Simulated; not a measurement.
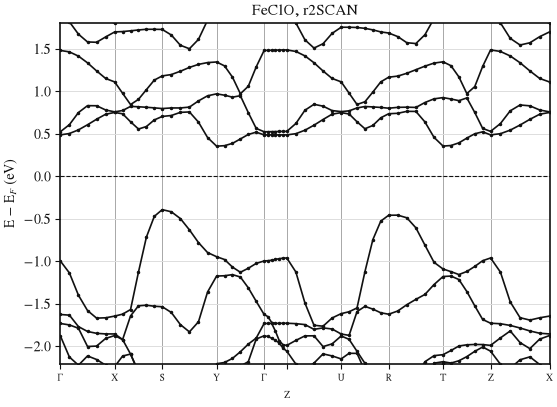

Describe the figure.

Band structure of FeClO, space group Pmmn, 6 atoms in the cell. Method: DFT with r2SCAN, PAW plane waves, spin-polarised, 6×3×6 k mesh, cold smearing of 0.03 eV. Energies are counted from the Fermi level. The path runs straight from each named point to the next. The path has few k points, so lines between them are rough.

A semiconductor. The gap along this path is 0.75 eV and indirect, from the valence-band top at S to the conduction-band bottom at Y; the smallest direct gap is 1.10 eV, at S. The top valence level at S is a single band, not degenerate (spin aside). The top valence band spans 1.4 eV and the lowest conduction band 0.4 eV. The direct gaps are 1.30 eV at Y, 1.45 eV at T and 1.48 eV at Γ.

Gaps of Fe, Co and Ni magnets come out somewhat low on these PAW datasets.

Cost: the run behind this (6 atoms in its input) took 3.6 min (wall time) on one thread (processor not recorded). The program was a development build.
